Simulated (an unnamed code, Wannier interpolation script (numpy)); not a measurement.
# NbRu: Hall response under strain

Aim: follow the Hall conductivities of NbRu as the cell is strained.

Method: PBE, plane waves, spinors with spin–orbit coupling; Wannier interpolation on the unnamed code's states.

## 1. Set-up

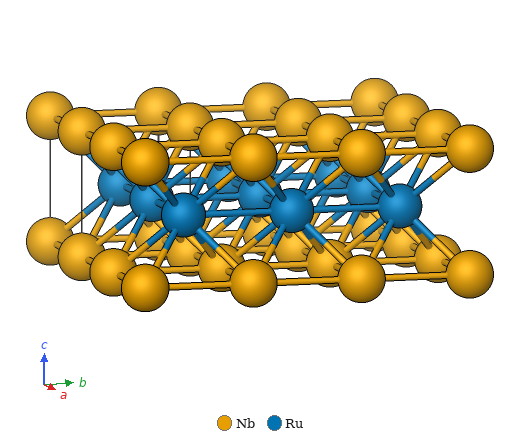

The starting structure, seen slightly off an axis (niobium orange, ruthenium blue). 3×3×1 cells are drawn. Some periodic images of atoms are drawn too.

The cell is taken from the Crystallography Open Database. 

## 2. The state with spin–orbit coupling, the unnamed code

Without spin–orbit coupling the spin Hall conductivity of a non-magnetic crystal vanishes, so the run uses two-component states. It also sets the energy scale for the windows of the Wannier step. A path through the zone is solved too, as a test for the model.

File input.yaml:

```yaml
crystal:
  lattice:
    - [3.0, 0.0, 0.0]
    - [0.0, 3.0, 0.0]
    - [0.0, 0.0, 3.38]
  atoms:
    - { symbol: Nb, position: [0.0, 0.0, 0.0] }
    - { symbol: Ru, position: [0.5, 0.5, 0.5] }
kpoints:
  mp_grid: { grid: [7, 7, 6] }
  band_path:
    path:
      - [0.0, 0.0, 0.0]
      - [0.0, 0.5, 0.0]
      - [0.5, 0.5, 0.0]
      - [0.0, 0.0, 0.0]
      - [0.0, 0.0, 0.5]
      - [0.0, 0.5, 0.5]
    npoints: 15
scf:
  occupations: { method: fermi_dirac, width: 0.05 }
  n_extra_bands: 25
  max_iter: 120
hamiltonian:
  xc: pbe
magnetization:
  noncollinear: true
  spin_orbit: true
output:
  write_bands: true
  eigenvalues: true
checkpoint:
  write: ck
```

Command:

```
$ dft run input.yaml --threads 4 --pin off --max-ram 9216MiB --backend cpu --events-out ev --progress --plain --runs-dir out
```

Numbers of over 12 decimals in the logs are rounded to 6 here.

Log:

```text
scf.n_extra_bands = 25 over 29 filled bands (N_el = 29.0): the run solves 54 bands
Engine: dft, x86_64-unknown-linux-gnu
Pseudopotentials: kind: paw_fr
Pseudopotential: Nb, paw_fr, valence charge 13, recommended cutoff 420 eV (normal), Nb.paw#standard-fr
Pseudopotential: Ru, paw_fr, valence charge 16, recommended cutoff 420 eV (normal), Ru.paw#standard-fr
Functional definition: PBE
[...]
k-point 0: bands = [... 25 lower, 19.3735, 20.3605, 20.3605, 21.9599, 21.9599, 23.4211, 23.4211, 25.4936, ... 21 higher]
  k-point 1: bands = [... 25 lower, 19.4875, 20.5003, 20.5003, 21.3725, 21.3725, 23.3170, 23.3170, 24.5927, ... 21 higher]
  k-point 2: bands = [... 25 lower, 19.8103, 20.0495, 20.0495, 20.8634, 20.8634, 22.6926, 22.6926, 23.0099, ... 21 higher]
  k-point 39: bands = [... 25 lower, 19.0272, 19.1529, 19.1529, 21.3714, 21.3714, 22.3847, 22.3847, 24.7659, ... 21 higher]
[key lines of the parts left out:]
SCF converged after 9 iterations
Magnetization: |M| = 0.0000 μB,  M = (+0.0000, +0.0000, +0.0000) μB
Free energy (F): -10433.889262 eV
Fermi energy:    21.710887 eV
```

The job ended after 4.1 s (4 threads of AMD EPYC 9R14 (Zen 4), shared host; peak memory 0.57 GiB; 15 s of CPU time).

This step gave:

- Fermi energy: 21.71 eV

The run, held to time reversal, converged; its Fermi energy lies at 21.71 eV on this program's zero.

## 3. Overlaps and projections

Hall sums need up to millions of k-points, far too many to solve directly. Wannier functions carry the Hamiltonian from a coarse mesh to any point. States in the frozen window are kept exactly on the mesh, and the wide outer window gives the s and p orbitals states to project on.

Trial orbitals: Nb 5s, Nb 5p, Nb 4d, Ru 5s, Ru 5p and Ru 4d (36 spinor functions). The windows are counted from the Fermi energy of the run before: outer to 40.5 eV above it, frozen to 3.0 eV.

input.yaml, the sections that differ from step 2:

```yaml
kpoints:
  mp_grid: { grid: [7, 7, 6] }
checkpoint:
  read: ck
output:
  wannier:
    kmesh: [5, 5, 4]
    projections:
      - { species: Nb, l: s, shell: 5 }
      - { species: Nb, l: p, shell: 5 }
      - { species: Nb, l: d, shell: 4 }
      - { species: Ru, l: s, shell: 5 }
      - { species: Ru, l: p, shell: 5 }
      - { species: Ru, l: d, shell: 4 }
    seedname: w
    disentanglement: { window: [14.07, 62.24], frozen_window: [14.07, 24.71] }
# crystal, scf, hamiltonian, magnetization: as in step 2
```

Log:

```text
Nb: the file doesn't list 5p, so it is added from the neutral free atom; the dataset's partial waves leave at most 1.7e-3 of an orbital's norm unspanned inside its sphere
Ru: the file doesn't list 5p, so it is added from the neutral free atom; the dataset's partial waves leave at most 2.3e-2 of an orbital's norm unspanned inside its sphere
[...]
Crystal: 2 atoms, lattice volume = 30.420 Å³
[...]
k-point 0: bands = [... 25 lower, 19.3735, 20.3605, 20.3605, 21.9600, 21.9600, 23.4212, 23.4212, 25.4936, ... 21 higher]
  k-point 1: bands = [... 25 lower, 19.4875, 20.5003, 20.5003, 21.3725, 21.3725, 23.3170, 23.3170, 24.5927, ... 21 higher]
  k-point 2: bands = [... 25 lower, 19.8103, 20.0495, 20.0495, 20.8634, 20.8634, 22.6926, 22.6926, 23.0099, ... 21 higher]
  k-point 39: bands = [... 25 lower, 19.0272, 19.1530, 19.1530, 21.3713, 21.3713, 22.3847, 22.3847, 24.7659, ... 21 higher]
[key lines of the parts left out:]
SCF converged after 3 iterations
Magnetization: |M| = 0.0000 μB,  M = (+0.0000, +0.0000, +0.0000) μB
Free energy (F): -10433.889262 eV
Fermi energy:    21.710897 eV
```

The job ended after 14 s (4 threads; peak memory 0.9 GiB).

The run warns that some states missed the solver's threshold; the test on the path below shows whether that reached the model.

The run wrote the overlaps, projections and energies for the next step.

## 4. Berry-phase sums

The spin Berry curvature peaks sharply where spin–orbit coupling splits states near the Fermi energy, so the sum is repeated on finer meshes, and a temperature smooths the occupation step.

A script picks the subspace from the projections, lowers the spread by a short descent, and takes spin and orbital operators from the orthonormalised projections. Pairs of states closer than 0.02 eV are damped in the spin and orbital sums (the key broadening serves the optics alone). Meshes are rounded to multiples of the Wannier mesh, and the results are averaged over the point group, which imposes its zeros and equalities. The tops of the windows are set anew from the energies on the Wannier mesh. 

File berry.in:

```
seed = w
model = projections
fermi_energy = 21.71089
temperature = 300
threads = 4
electrons = 13
meshes = 25 25 20  50 50 40  70 70 56
reduce_mesh = true
outer_window = 14.07 60.57
frozen_window = 14.07 24.71
subspace_iterations = 15
spread_steps = 150
start = atomic
broadening = 0.1
bands_file = bands.tsv
path = 0 0 0  0 0.5 0  0.5 0.5 0  0 0 0  0 0 0.5  0 0.5 0.5
check_window = 1.5
```

Command:

```
$ python berry.py berry.in
```

Log:

```text
Wannier interpolation of Berry-phase quantities

 bands 88, functions 36, k-points 100 (5 5 4), neighbours 6
 states in the outer window: 62 to 70; frozen: 16 to 22
 subspace: Omega_I = 33.0242 A^2 after 15 iterations; least singular value of the projections 3.14e-02; spread descent 137 steps; share on the trial orbitals 0.9852
 total spread 39.9020 A^2
   n      centre (A)                     spread (A^2)
   1    0.8209   -0.0004    0.0000     1.3026
   2   -0.8209    0.0005    0.0000     1.3026
   3    0.0000    0.0000   -0.8806     1.2217
   4    0.0000    0.0000   -0.8806     1.2219
   5   -0.8209    0.0001    0.0000     1.3026
   6    0.8210   -0.0001    0.0000     1.3026
[...]
sums are averaged over 32 operations of the point group (16 with time reversal)
 Fermi level of the model for 13 electrons at 300 K: 21.7106 eV (-0 meV from the typed one)

 bands on the path within 1.5 eV of the Fermi level: miss against the run's own, r.m.s. 41.0 meV, largest 234 meV (864 levels)
 model ready after 19 s

 anomalous Hall conductivity at the Fermi level (S/cm)
   mesh            T = 0: yz          zx          xy    |  T: yz          zx          xy       seconds   points summed
   25   25   20          0.0         0.0         0.0  |         0.0         0.0         0.0       6.5     12500
   50   50   40          0.0         0.0         0.0  |         0.0         0.0         0.0       6.8     12600
   70   70   56          0.0         0.0         0.0  |         0.0         0.0         0.0      14.9     28800
 mesh 25 25 20: spin Hall z:xy x:yz y:zx      34.4      83.6     100.3; orbital    4409.9    2822.6    3204.5; Nernst   0.000   0.000   0.000
 mesh 50 50 40: spin Hall z:xy x:yz y:zx      46.0      81.8     108.0; orbital    4421.8    2852.4    3228.2; Nernst   0.000   0.000   0.000
 mesh 70 70 56: spin Hall z:xy x:yz y:zx      46.1      78.0     104.5; orbital    4419.0    2846.8    3267.6; Nernst   0.000   0.000   0.000
 largest part removed by the averaging on the shifted mesh 25 25 20 (noise of model and mesh): ahc 1, shc 2, ohc 172

 at the Fermi level, T = 300 K: states below 13.000, density of states 2.294 /eV a cell
[...]
plasma energies xx yy zz (eV):    7.459    7.459    7.382
[...]
spin Hall conductivity ((hbar/e) S/cm); rows current, columns field
   x         0.0        0.0        0.0
             0.0        0.0       78.0
             0.0     -104.5        0.0
   y         0.0        0.0      -78.0
             0.0        0.0        0.0
           104.5        0.0        0.0
   z         0.0       46.1        0.0
           -46.1        0.0        0.0
             0.0        0.0        0.0
 orbital (atom-centred) Hall conductivity ((hbar/e) S/cm); rows current, columns field
   x         0.0        0.0        0.0
             0.0        0.0     2846.8
             0.0    -3267.6        0.0
   y         0.0        0.0    -2846.8
             0.0        0.0        0.0
          3267.6        0.0        0.0
   z         0.0     4419.0        0.0
         -4419.0        0.0        0.0
             0.0        0.0        0.0
[...]
done after 47 s
```

Elapsed: 48 s, on 4 threads; peak memory 0.45 GiB.

The model follows the run's bands within 1.5 eV of the Fermi energy to 41 meV r.m.s. and 234 meV at worst, inside the 50 and 400 meV that were set as limits.

On the meshes from coarse to fine the spin Hall component z:xy at 300 K reads 34, 46 and 46 (hbar/e) S/cm. The last step changes it by under 1 %.

T = 300 K, mesh [70, 70, 56]. Spin Hall conductivity against shift of the Fermi energy, zero at the neutral filling; values in (hbar/e) S/cm:

```
shift of the Fermi energy (eV)   z:xy   x:yz   y:zx
                          -1.4   62.1   44.7   46.2
                          -1.2  -85.0   87.2    164
                          -1.0  -56.1    210    179
                          -0.8    -10    339    318
                          -0.6   30.5    475    456
                          -0.4   40.1    198    184
                          -0.2   51.3    111   93.3
                           0.0   46.1   78.0    105
                           0.2   55.5   24.7     51
                           0.4    108  -33.1    -17
                           0.6    100   -166   -169
                           0.8    591   60.4   61.2
                           1.0    531   18.7   73.8
                           1.2    435   -133  -17.0
                           1.4    364   -126  -34.0
```

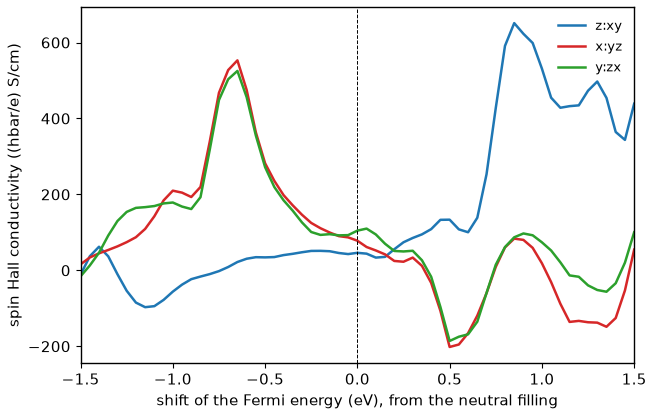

Spin Hall conductivity, plotted against shift of the Fermi energy.

## 5. Self-consistent run, the unnamed code

The cell is changed (volume strain +0.060, counted from the unstrained cell), and the chain is run anew.

The cell differs from the one that the last finished run ended in (a 3.000 → 3.059 Å, b 3.000 → 3.059 Å, c 3.380 → 3.446 Å).

input.yaml, the sections that differ from step 3:

```yaml
crystal:
  lattice:
    - [3.05883847, 0.0, 0.0]
    - [0.0, 3.05883847, 0.0]
    - [0.0, 0.0, 3.44629134]
  atoms:
    - { symbol: Nb, position: [0.0, 0.0, 0.0] }
    - { symbol: Ru, position: [0.5, 0.5, 0.5] }
kpoints:
  mp_grid: { grid: [7, 7, 6] }
  band_path:
    path:
      - [0.0, 0.0, 0.0]
      - [0.0, 0.5, 0.0]
      - [0.5, 0.5, 0.0]
      - [0.0, 0.0, 0.0]
      - [0.0, 0.0, 0.5]
      - [0.0, 0.5, 0.5]
    npoints: 15
output:
  write_bands: true
  eigenvalues: true
checkpoint:
  write: ck
# scf, hamiltonian, magnetization: as in step 3
```

Command:

```
$ dft run input.yaml --threads 4 --pin off --max-ram 9216MiB --backend cpu --events-out ev --progress --plain --runs-dir out
```

Log:

```text
[...]
Crystal: 2 atoms, lattice volume = 32.245 Å³
Basis set: ecut = 420 eV, 643 PW (Γ)
Bands: 54, of which v1, the nominal top of the filled ones, is band 29 counted from 1 (28 counted from 0)
Symmetry: 16 space group operations + 16 with time reversal
[...]
k-points: 40 of 294
Projection manifold: j_resolved (fully-relativistic pseudo-atomic orbitals)
[...]
k-point 0: bands = [... 25 lower, 18.1143, 19.0184, 19.0184, 20.5225, 20.5225, 21.8589, 21.8589, 23.7575, ... 21 higher]
  k-point 1: bands = [... 25 lower, 18.2169, 19.1478, 19.1478, 19.9946, 19.9946, 21.7549, 21.7549, 22.9413, ... 21 higher]
  k-point 2: bands = [... 25 lower, 18.5087, 18.7825, 18.7825, 19.4860, 19.4860, 21.1416, 21.1416, 21.4901, ... 21 higher]
  k-point 39: bands = [... 25 lower, 17.7593, 17.8563, 17.8563, 19.9455, 19.9455, 20.8669, 20.8669, 23.1094, ... 21 higher]
[key lines of the parts left out:]
SCF converged after 9 iterations
Magnetization: |M| = 0.0000 μB,  M = (+0.0000, +0.0000, +0.0000) μB
Free energy (F): -10433.948426 eV
Fermi energy:    20.268290 eV
```

Elapsed: 4.3 s, on 4 threads; peak memory 0.58 GiB.

This step gave:

* Fermi energy: 20.27 eV

The run, held to time reversal, converged; its Fermi energy lies at 20.27 eV on this program's zero.

## 6. Wannier functions

The Wannier step is made anew for this run.

Trial orbitals: Nb 5s, Nb 5p, Nb 4d, Ru 5s, Ru 5p and Ru 4d (36 spinor functions). The windows are counted from the Fermi energy of the run before: outer to 39.0 eV above it, frozen to 3.0 eV.

input.yaml, the sections that differ from step 5:

```yaml
kpoints:
  mp_grid: { grid: [7, 7, 6] }
checkpoint:
  read: ck
output:
  wannier:
    kmesh: [5, 5, 4]
    projections:
      - { species: Nb, l: s, shell: 5 }
      - { species: Nb, l: p, shell: 5 }
      - { species: Nb, l: d, shell: 4 }
      - { species: Ru, l: s, shell: 5 }
      - { species: Ru, l: p, shell: 5 }
      - { species: Ru, l: d, shell: 4 }
    seedname: w
    disentanglement: { window: [12.86, 59.25], frozen_window: [12.86, 23.27] }
# crystal, scf, hamiltonian, magnetization: as in step 5
```

Log:

```text
[...]
Crystal: 2 atoms, lattice volume = 32.245 Å³
Basis set: ecut = 420 eV, 643 PW (Γ)
Bands: 54, of which v1, the nominal top of the filled ones, is band 29 counted from 1 (28 counted from 0)
Symmetry: 16 space group operations + 16 with time reversal
[...]
k-points: 40 of 294
Projection manifold: j_resolved (fully-relativistic pseudo-atomic orbitals)
[...]
k-point 0: bands = [... 25 lower, 18.1143, 19.0184, 19.0184, 20.5226, 20.5226, 21.8589, 21.8589, 23.7576, ... 21 higher]
  k-point 1: bands = [... 25 lower, 18.2169, 19.1478, 19.1478, 19.9946, 19.9946, 21.7549, 21.7549, 22.9413, ... 21 higher]
  k-point 2: bands = [... 25 lower, 18.5087, 18.7825, 18.7825, 19.4860, 19.4860, 21.1416, 21.1416, 21.4901, ... 21 higher]
  k-point 39: bands = [... 25 lower, 17.7593, 17.8563, 17.8563, 19.9455, 19.9455, 20.8669, 20.8669, 23.1095, ... 21 higher]
[key lines of the parts left out:]
SCF converged after 3 iterations
Magnetization: |M| = 0.0000 μB,  M = (+0.0000, +0.0000, +0.0000) μB
Free energy (F): -10433.948426 eV
Fermi energy:    20.268298 eV
```

The job ended after 15 s (4 threads; peak memory 0.9 GiB).

The run warns that some states missed the solver's threshold; the test on the path below shows whether that reached the model.

The run wrote the overlaps, projections and energies for the next step.

## 7. Sums over the zone

The script again builds its own model from the overlaps and sums it.

File berry.in:

```
seed = w
model = projections
fermi_energy = 20.26829
temperature = 300
threads = 4
electrons = 13
meshes = 20 20 16  45 45 36  70 70 56
reduce_mesh = true
outer_window = 12.86 58.12
frozen_window = 12.86 23.27
subspace_iterations = 15
spread_steps = 150
start = atomic
broadening = 0.1
bands_file = bands.tsv
path = 0 0 0  0 0.5 0  0.5 0.5 0  0 0 0  0 0 0.5  0 0.5 0.5
check_window = 1.5
```

Command:

```
$ python berry.py berry.in
```

Log:

```text
Wannier interpolation of Berry-phase quantities

 bands 88, functions 36, k-points 100 (5 5 4), neighbours 6
 states in the outer window: 62 to 70; frozen: 16 to 24
 subspace: Omega_I = 33.3641 A^2 after 15 iterations; least singular value of the projections 3.53e-02; spread descent 149 steps; share on the trial orbitals 0.9857
 total spread 40.3255 A^2
   n      centre (A)                     spread (A^2)
   1    0.8275   -0.0001    0.0000     1.3186
   2   -0.8275   -0.0004    0.0000     1.3187
   3    0.0000    0.0001   -0.8853     1.2418
   4    0.0000    0.0000    0.8853     1.2419
   5   -0.8274    0.0002    0.0000     1.3183
   6    0.8275    0.0002    0.0000     1.3183
[...]
sums are averaged over 32 operations of the point group (16 with time reversal)
 Fermi level of the model for 13 electrons at 300 K: 20.2702 eV (+2 meV from the typed one)

 bands on the path within 1.5 eV of the Fermi level: miss against the run's own, r.m.s. 33.7 meV, largest 290 meV (970 levels)
 model ready after 18 s

 anomalous Hall conductivity at the Fermi level (S/cm)
   mesh            T = 0: yz          zx          xy    |  T: yz          zx          xy       seconds   points summed
   20   20   16          0.0         0.0         0.0  |         0.0         0.0         0.0       3.5      6400
   45   45   36          0.0         0.0         0.0  |         0.0         0.0         0.0       4.6      7500
   70   70   56          0.0         0.0         0.0  |         0.0         0.0         0.0      15.6     28800
 mesh 20 20 16: spin Hall z:xy x:yz y:zx      38.7      64.4      98.0; orbital    4331.3    3035.4    3036.4; Nernst   0.000   0.000   0.000
 mesh 45 45 36: spin Hall z:xy x:yz y:zx      44.2      82.6     109.3; orbital    4231.9    2975.6    3271.8; Nernst   0.000   0.000   0.000
 mesh 70 70 56: spin Hall z:xy x:yz y:zx      49.6      80.0     112.8; orbital    4247.7    2976.3    3282.8; Nernst   0.000   0.000   0.000
 largest part removed by the averaging on the shifted mesh 20 20 16 (noise of model and mesh): ahc 8, shc 26, ohc 139

 at the Fermi level, T = 300 K: states below 13.000, density of states 2.457 /eV a cell
[...]
plasma energies xx yy zz (eV):    7.034    7.034    6.981
[...]
spin Hall conductivity ((hbar/e) S/cm); rows current, columns field
   x         0.0        0.0        0.0
             0.0        0.0       80.0
             0.0     -112.8        0.0
   y         0.0        0.0      -80.0
             0.0        0.0        0.0
           112.8        0.0        0.0
   z         0.0       49.6        0.0
           -49.6        0.0        0.0
             0.0        0.0        0.0
 orbital (atom-centred) Hall conductivity ((hbar/e) S/cm); rows current, columns field
   x         0.0        0.0        0.0
             0.0        0.0     2976.3
             0.0    -3282.8        0.0
   y         0.0        0.0    -2976.3
             0.0        0.0        0.0
          3282.8        0.0        0.0
   z         0.0     4247.7        0.0
         -4247.7        0.0        0.0
             0.0        0.0        0.0
[...]
done after 42 s
```

Elapsed: 42 s, on 4 threads; peak memory 0.47 GiB; 2 min of CPU time.

The model follows the run's bands within 1.5 eV of the Fermi energy to 34 meV r.m.s. and 290 meV at worst, inside the 50 and 400 meV that were set as limits.

On the meshes from coarse to fine the spin Hall component z:xy at 300 K reads 39, 44 and 50 (hbar/e) S/cm. The last step changes it by about 11 %, so the sum is not converged.

(Part 1 of 2 ends here.)

[Logs and program files are shortened in this print: banners, set-up blocks, solver, clock and traceback lines can be left out without a mark of their own.]

[Logs are printed without paths, hosts, clocks, repeated set-up lines and the standing remarks that a program may print on its own settings, such as how far it seeks lower states.]

[Hosts, paths, dates, database ids (printed as entryN), source tags and the programs' standing remarks are cut or masked in the printed files.]

[Where a cell is said to come from a database of computed structures, the database is the Materials Project.]

[Lattice constants of own cells that a recipe calls measured were typed without a cited source.]
